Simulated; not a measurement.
# SiN+ (singlet): one geometry, many settings at distance Si1–N2 = 2.126 Å

Aim: run SiN+ (singlet) at one geometry under a spread of methods and options, and see what each costs and gives.

Computed with an electronic-structure code, Gaussian basis. Level: the settings change from run to run.

23 further runs of the same task are left out: 3 for a known fault of the program, 16 that didn't finish, 4 set aside as unsound or not needed.

**1. The geometry**

The geometry derives from a PBE0/def2-TZVP stationary point (not a proven minimum). One bond is set to the value named and the two fragments are kept rigid.

2 atoms, charge 1, spin multiplicity 1.

Atoms are counted from 1 here; the program's logs count them from 0.

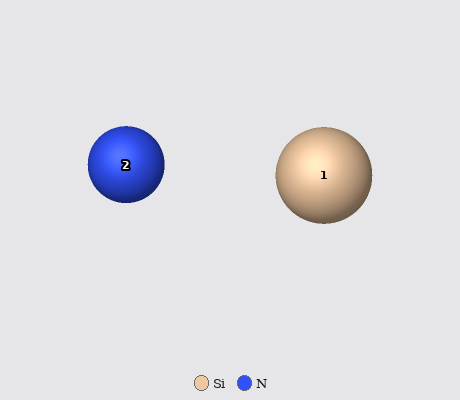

The geometry (silicon light orange, nitrogen blue); atoms are numbered from 1 in the order of the file.

As a file:

```
Si    0.0000    0.0000    0.0000
N     0.0000    0.0000    2.1260
```

**2. CASSCF(2,5)/6-31G**

Input file in.yaml:

```yaml
crystal:
  periodic: [false, false, false]
  atoms:
    - {symbol: Si, position_ang: [0.000000, 0.000000, 0.000000]}
    - {symbol: N, position_ang: [0.000000, 0.000000, 2.126000]}
basis:
  gaussian: {orbitals: 6-31G, fitting: {mean_field: def2-universal-jkfit}}
total_charge: 1
correlation: {active_space: {window: {electrons: 2, orbitals: 5}}}
```

Launch:

```bash
$ dft run in.yaml --threads 1 --pin off --events-out ev --progress --plain --max-ram 2393MiB
```

Standard output:

```text
Functional definition: HF
  name "HF"
  cite "Fock, Z. Phys. 61, 126 (1930) doi:10.1007/BF01340294"
  parent pbe
  exchange = exact_x
  correlation = 0
205 factors; integrals over basis functions are off by at most 1.9e-3 eV
mean field evaluation 1: about -9306.5110 eV, gradient 7.4e1 eV
mean field evaluation 2: about -9235.3021 eV, gradient 1.3e2 eV
mean field evaluation 4: about -9325.4405 eV, gradient 7.6e0 eV
mean field evaluation 8: about -9325.6666 eV, gradient 1.5e-6 eV
mean field evaluation 16: about -9328.2528 eV, gradient 2.4e-6 eV
mean field evaluation 32: about -9319.5248 eV, gradient 2.7e1 eV
mean field evaluation 64: about -9318.8104 eV, gradient 1.5e1 eV
mean field evaluation 96: about -9327.6305 eV, gradient 9.3e0 eV
mean field evaluation 128: about -9314.3692 eV, gradient 6.8e-1 eV
mean field -9328.25277482 eV, -342.8069665577 hartree, gradient 2.4e-6 eV, S^2 0.000000; 12 other end points of the search recorded, 0 dependent functions left out
reference -9328.25277482 eV, -342.8069665577 hartree; 10, 10 occupied and 12, 12 virtual orbitals, 205 factors
state -9329.36781262 eV, -342.8479434410 hartree
2 active orbitals were swapped for others, from the solution at -9329.19142192 eV, -342.8414612027 hartree to that at -9329.36781262 eV, -342.8479434410 hartree; typed "places" are swapped only where nearly empty or full, and so, without "given_window_search", are "orbital_numbers", "shells" and a window whose orbitals a file names under [Active]
Total energy: -9329.36781262 eV, -342.8479434410 hartree
```

Wall time 2.3 s (1 thread of Intel Xeon Platinum 8488C, shared host).

From the report: 25 determinants; active occupations 1.00, 0.98, 0.01, 0.01, 0.00.

**3. CCSD(T) on UHF/6-31G**

Input file in.yaml:

```yaml
crystal:
  periodic: [false, false, false]
  atoms:
    - {symbol: Si, position_ang: [0.000000, 0.000000, 0.000000]}
    - {symbol: N, position_ang: [0.000000, 0.000000, 2.126000]}
basis:
  gaussian: {orbitals: 6-31G}
total_charge: 1
magnetization: {spin_polarized: true, initial_magnetization: 0}
hamiltonian: {pseudopotentials: {relativity: none}}
correlation: {method: ccsd_t, electrons: valence}
accuracy: high
output: {forces: true}
```

Launched as before.

Standard output (excerpt; [...] marks lines left out):

```text
Functional definition: HF
  name "HF"
  cite "Fock, Z. Phys. 61, 126 (1930) doi:10.1007/BF01340294"
  parent pbe
[...]
459 factors; integrals over basis functions are off by at most 4.0e-9 eV
[...]
mean field -9329.96724663 eV, -342.8699722346 hartree, gradient 4.3e-8 eV, S^2 1.942108; 34 other end points of the search recorded, 0 dependent functions left out
determinant -9329.96724663 eV, -342.8699722346 hartree, with singles and doubles -9333.02054605 eV, -342.9821789187 hartree
determinant -9329.92751593 eV, -342.8685121586 hartree, with singles and doubles -9333.58266977 eV, -343.0028365845 hartree
determinant -9329.66663278 eV, -342.8589248795 hartree, with singles and doubles -9332.93557983 eV, -342.9790564679 hartree
determinant -9329.17234886 eV, -342.8407602805 hartree, with singles and doubles -9331.64439831 eV, -342.9316064223 hartree
[...]
6 core orbitals not correlated: weight in the atoms' cores, before any rotation towards them, 1.000 or more for the frozen orbitals, at most 0.000 for the correlated occupied ones
reference -9329.92751593 eV, -342.8685121586 hartree; 4, 4 occupied and 12, 12 virtual orbitals, 459 factors
second order -2.65996937 eV of doubles, -0.00000000 eV of singles
cycle   1  -3.93301927 eV  change    1.6e-6 eV  update   1.7e-6
[...]
cycle  21  -3.93301431 eV  change  -8.3e-10 eV  update  7.7e-10
perturbative correction -0.32348614 eV, -0.0118878964 hartree
WARN: the results are in doubt because among natural orbitals full CI differs from the method by +1.438 eV
[...]
Total energy: -9334.18401638 eV, -343.0249356648 hartree
Atom 0 at     0.000000     0.000000     0.000000 Å, force    -0.000000    -0.000000     0.644769 eV/Å
Atom 1 at     0.000000     0.000000     2.126000 Å, force     0.000000     0.000000    -0.644769 eV/Å
Dipole moment:    -0.000000    -0.000000    -0.776368 e Å
In doubt: among natural orbitals full CI differs from the method by +1.438 eV
```

It took 8 s on 1 thread of Intel Xeon Platinum 8488C, shared host.

From the report: ⟨S²⟩ of the determinant 1.000 (pure singlet: 0.00); correlation -4.2565 eV; T1 0.036; largest double amplitude 0.44. The determinant is far from a pure spin state, so its energy mixes those of several spin states (harmless only where they are near-degenerate, as at dissociation). The program marks this result as in doubt; its last lines say why.

**4. HF/6-31++G****

Input file in.yaml:

```yaml
crystal:
  periodic: [false, false, false]
  atoms:
    - {symbol: Si, position_ang: [0.000000, 0.000000, 0.000000]}
    - {symbol: N, position_ang: [0.000000, 0.000000, 2.126000]}
basis:
  gaussian: {orbitals: "6-31++G**"}
total_charge: 1
magnetization: {spin_polarized: true, initial_magnetization: 0}
hamiltonian: {xc: hf}
accuracy: high
output: {forces: true, orbitals: {seedname: orbitals}}
```

Launched as before.

Standard output (excerpt; [...] marks lines left out):

```text
Functional definition: HF
  name "HF"
  cite "Fock, Z. Phys. 61, 126 (1930) doi:10.1007/BF01340294"
  parent pbe
[...]
691 factors; integrals over basis functions are off by at most 3.6e-9 eV
[...]
mean field -9330.81548730 eV, -342.9011445043 hartree, gradient 1.1e-8 eV, S^2 1.006983; 12 other end points of the search recorded, 0 dependent functions left out
[...]
reference -9330.81548730 eV, -342.9011445043 hartree; 10, 10 occupied and 32, 32 virtual orbitals, 691 factors
Total energy: -9330.81548730 eV, -342.9011445043 hartree
Atom 0 at     0.000000     0.000000     0.000000 Å, force     0.000000    -0.000000     3.718634 eV/Å
Atom 1 at     0.000000     0.000000     2.126000 Å, force    -0.000000     0.000000    -3.718634 eV/Å
Dipole moment:    -0.000000     0.000000    -0.875333 e Å
```

Wall time 2.3 s (1 thread of Intel Xeon Platinum 8488C, shared host).

From the report: ⟨S²⟩ of the determinant 1.007 (pure singlet: 0.00). The determinant is far from a pure spin state, so its energy mixes those of several spin states (harmless only where they are near-degenerate, as at dissociation).

**5. HF/aug-cc-pVDZ**

Edit in.yaml of step 4 so:

```diff
@@ -6,3 +6,3 @@
 basis:
-  gaussian: {orbitals: "6-31++G**"}
+  gaussian: {orbitals: aug-cc-pVDZ}
 total_charge: 1
@@ -10,3 +10,2 @@
 hamiltonian: {xc: hf}
-accuracy: high
 output: {forces: true, orbitals: {seedname: orbitals}}
```

Launched as before.

Standard output (excerpt; [...] marks lines left out):

```text
Functional definition: HF
  name "HF"
  cite "Fock, Z. Phys. 61, 126 (1930) doi:10.1007/BF01340294"
  parent pbe
[...]
510 factors; integrals over basis functions are off by at most 8.6e-4 eV
[...]
mean field -9331.63215119 eV, -342.9311563489 hartree, gradient 9.5e-6 eV, S^2 1.010135; 10 other end points of the search recorded, 0 dependent functions left out
[...]
reference -9331.63215119 eV, -342.9311563489 hartree; 10, 10 occupied and 40, 40 virtual orbitals, 510 factors
Total energy: -9331.63215119 eV, -342.9311563489 hartree
Atom 0 at     0.000000     0.000000     0.000000 Å, force     0.000000    -0.000000     3.597248 eV/Å
Atom 1 at     0.000000     0.000000     2.126000 Å, force    -0.000000    -0.000000    -3.597248 eV/Å
Dipole moment:     0.000000    -0.000000    -0.838064 e Å
```

Run time: 4 s. Hardware: 1 thread of Intel Xeon Platinum 8488C, shared host.

From the report: ⟨S²⟩ of the determinant 1.010 (pure singlet: 0.00). The determinant is far from a pure spin state, so its energy mixes those of several spin states (harmless only where they are near-degenerate, as at dissociation).

**6. CCSD(T) on RHF/cc-pVTZ**

Input file in.yaml:

```yaml
crystal:
  periodic: [false, false, false]
  atoms:
    - {symbol: Si, position_ang: [0.000000, 0.000000, 0.000000]}
    - {symbol: N, position_ang: [0.000000, 0.000000, 2.126000]}
basis:
  gaussian: {orbitals: cc-pVTZ}
total_charge: 1
magnetization: {spin_polarized: false}
correlation: {method: ccsd_t, electrons: valence}
scf: {lower_state_search: light}
```

Same command.

Standard output (excerpt; [...] marks lines left out):

```text
Functional definition: HF
  name "HF"
  cite "Fock, Z. Phys. 61, 126 (1930) doi:10.1007/BF01340294"
  parent pbe
[...]
385 factors; integrals over basis functions are off by at most 1.6e-3 eV
[...]
mean field -9330.19587555 eV, -342.8783741924 hartree, gradient 7.4e-6 eV, S^2 0.000000; 12 other end points of the search recorded, 0 dependent functions left out; unrestricted orbitals would lower it
[...]
determinant -9330.19587555 eV, -342.8783741924 hartree, with singles and doubles -9337.32660799 eV, -343.1404237765 hartree
determinant -9327.45243519 eV, -342.7775546189 hartree, with singles and doubles -9335.59339779 eV, -343.0767294763 hartree
determinant -9321.39729157 eV, -342.5550321951 hartree, with singles and doubles -9328.38896494 eV, -342.8119714525 hartree
determinant -9315.79355181 eV, -342.3490985573 hartree, with no singles and doubles
determinant -9330.19587555 eV, -342.8783741924 hartree, with singles and doubles -9337.21462937 eV, -343.1363086379 hartree
determinant -9327.45243519 eV, -342.7775546189 hartree, with singles and doubles -9335.45866652 eV, -343.0717781935 hartree
determinant -9321.39729157 eV, -342.5550321951 hartree, with singles and doubles -9328.28212960 eV, -342.8080453261 hartree
[...]
unrestricted determinant -9332.04790396 eV, -342.9464349813 hartree, S^2 1.0104
6 core orbitals not correlated: weight in the atoms' cores, before any rotation towards them, 1.000 or more for the frozen orbitals, at most 0.000 for the correlated occupied ones
reference -9330.19587555 eV, -342.8783741924 hartree; 4, 4 occupied and 54, 54 virtual orbitals, 385 factors
second order -6.00948077 eV of doubles, -0.00000000 eV of singles
cycle   1  -7.02156144 eV  change   -2.8e-3 eV  update   6.0e-3
[...]
cycle  13  -7.03627005 eV  change    3.3e-6 eV  update   6.1e-6
perturbative correction -0.43658884 eV, -0.0160443439 hartree
Total energy: -9337.66873444 eV, -343.1529966914 hartree
```

Run time: 8 s. Hardware: 1 thread of Intel Xeon Platinum 8488C, shared host.

From the report: correlation -7.4729 eV; T1 0.046; largest double amplitude 0.11.

**7. MRCISD+Q(relaxed)(2,2)/6-31G**

Input file in.yaml:

```yaml
crystal:
  periodic: [false, false, false]
  atoms:
    - {symbol: Si, position_ang: [0.000000, 0.000000, 0.000000]}
    - {symbol: N, position_ang: [0.000000, 0.000000, 2.126000]}
basis:
  gaussian: {orbitals: 6-31G}
total_charge: 1
correlation: {method: fic_mrcisd_q_relaxed, electrons: valence, active_space: {window: {electrons: 2, orbitals: 2}, states: [{multiplicity: 1, weights: [0.5, 1]}, {multiplicity: 3, weights: [1]}], root: 1}}
```

Launched as before.

Standard output (excerpt; [...] marks lines left out):

```text
Functional definition: HF
  name "HF"
  cite "Fock, Z. Phys. 61, 126 (1930) doi:10.1007/BF01340294"
  parent pbe
[...]
454 factors; integrals over basis functions are off by at most 5.3e-8 eV
[...]
mean field -9328.25290932 eV, -342.8069715006 hartree, gradient 6.9e-6 eV, S^2 0.000000; 12 other end points of the search recorded, 0 dependent functions left out; unrestricted orbitals would lower it
reference -9328.25290932 eV, -342.8069715006 hartree; 10, 10 occupied and 12, 12 virtual orbitals, 454 factors
state -9329.05907416 eV, -342.8365975120 hartree
state -9329.05907416 eV, -342.8365975120 hartree
contracted CI cycle   1: correlation 0.00000000 eV, 0.0000000000 hartree, residual 1.24e1 eV
contracted CI cycle   2: correlation -2.98634577 eV, -0.1097461827 hartree, residual 2.75e0 eV
contracted CI cycle   3: correlation -3.25515019 eV, -0.1196245630 hartree, residual 1.41e0 eV
[...]
contracted CI cycle   5: correlation -3.22434168 eV, -0.1184923711 hartree, residual 1.47e-1 eV
contracted CI cycle   6: correlation -3.22513757 eV, -0.1185216198 hartree, residual 7.34e-2 eV
contracted CI cycle   7: correlation -3.22531690 eV, -0.1185282099 hartree, residual 3.23e-2 eV
contracted CI cycle   8: correlation -3.22535459 eV, -0.1185295948 hartree, residual 1.21e-2 eV
contracted CI cycle   9: correlation -3.22535847 eV, -0.1185297374 hartree, residual 4.27e-3 eV
contracted CI cycle  10: correlation -3.22535898 eV, -0.1185297564 hartree, residual 1.70e-3 eV
contracted CI cycle  11: correlation -3.22535910 eV, -0.1185297607 hartree, residual 8.38e-4 eV
state -9330.79464491 eV, -342.9003785605 hartree; corrected -9334.38576847 eV, -343.0323499172 hartree
an earlier search ended where averaged states of different weights were degenerate, so these states were given the mean of their weights and the orbitals were optimised with it
Total energy: -9332.94040325 eV, -342.9792337251 hartree
```

Run time: 0.87 s. Hardware: 1 thread of Intel Xeon Platinum 8488C, shared host.

From the report: 2 determinants; active occupations (of the averaged states) 1.00, 1.00.

(Part 1 of 2 ends here.)
